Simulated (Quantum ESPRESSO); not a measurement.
# LiCl: infrared lines

LiCl in the cubic space group Fm3̄m; a = 5.150 Å. Zone-centre modes computed with PBE in Quantum ESPRESSO (a plane-wave cutoff of 1102 eV and 8 × 8 × 8 k-points), at the computed lattice constants. Each line is drawn with a width of 6 cm⁻¹, chosen for the plot; the lines are those of transverse modes, and the longitudinal ones of polar modes lie higher.

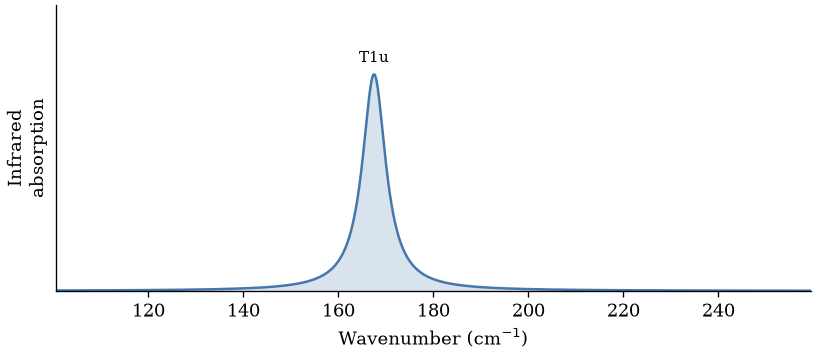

With two atoms in the primitive cell there are 3 optical modes. The two transverse ones lie at 167.5 cm⁻¹; the longitudinal one is lifted by its electric field.

Wall times in the study that this comes from, which may hold more runs than are used here (PBE, LiCl, 2 atoms, k-mesh 8×8×8, cutoff 81 Ry), on shared hosts:

| program | run | q-mesh | hardware | wall time |
| --- | --- | --- | --- | --- |
| Quantum ESPRESSO's pw.x | SCF | – | 4 MPI ranks of Arm Neoverse V2 | 3.5 s |
| Quantum ESPRESSO's ph.x | phonons by linear response | 4×4×4 | 4 MPI ranks of Arm Neoverse V2 | 15 min |
| Quantum ESPRESSO's dynmat.x | zone-centre modes, IR and Raman | – | 1 thread of Arm Neoverse V2 | 0.47 s |

Each time is that of one step. Some steps read the files of earlier runs, which need not all be listed here.

[This study's Quantum ESPRESSO runs used version 7.5.]
